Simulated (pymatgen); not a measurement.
# Diffraction lines of TiO

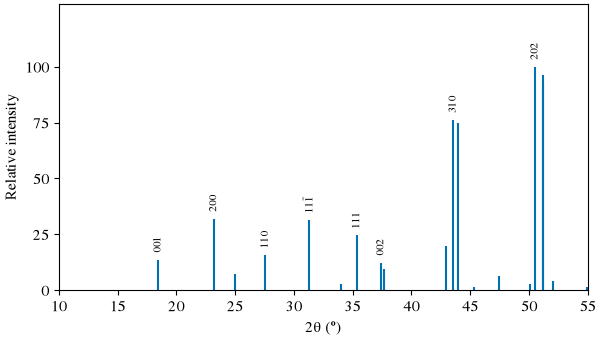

TiO, monoclinic, space group C2/m (No. 12), with a = 9.340 Å, b = 4.142 Å, c = 5.855 Å and β = 107.5°. The X-ray powder pattern was calculated from the crystal structure from 10° to 55° for Co Kα radiation (1.7903 Å) (kinematic theory, neutral, spherical atoms, the atoms at rest). Lines under 1 % of the strongest are left out.

The highest line, (202), stands at 2θ = 50.51° (d = 2.098 Å). The next strongest, (020) at 51.22°, reaches 96 % of it. The first line, (001) at 18.45°, comes from the widest-spaced planes that reflect noticeably, 5.583 Å apart. (402̄) and (020) lie only 0.004° apart near 51.2°, so a laboratory diffractometer would show them as one peak.

The nine strongest lines:

| 2θ (°) | d (Å) | hkl | planes | relative intensity |
| --- | --- | --- | --- | --- |
| 23.19 | 4.453 | 200 | 2 | 32 |
| 31.31 | 3.317 | 111̄ | 4 | 32 |
| 35.36 | 2.948 | 111 | 4 | 24 |
| 42.98 | 2.443 | 311̄ | 4 | 20 |
| 43.55 | 2.413 | 310 | 4 | 76 |
| 43.98 | 2.390 | 112̄ | 4 | 75 |
| 50.51 | 2.098 | 202 | 2 | 100 |
| 51.21 | 2.071 | 402̄ | 2 | 93 |
| 51.22 | 2.071 | 020 | 2 | 96 |

Measured cost: 1.4 s on 1 thread of Arm Neoverse V1, shared host (pymatgen, X-ray powder pattern, TiO).
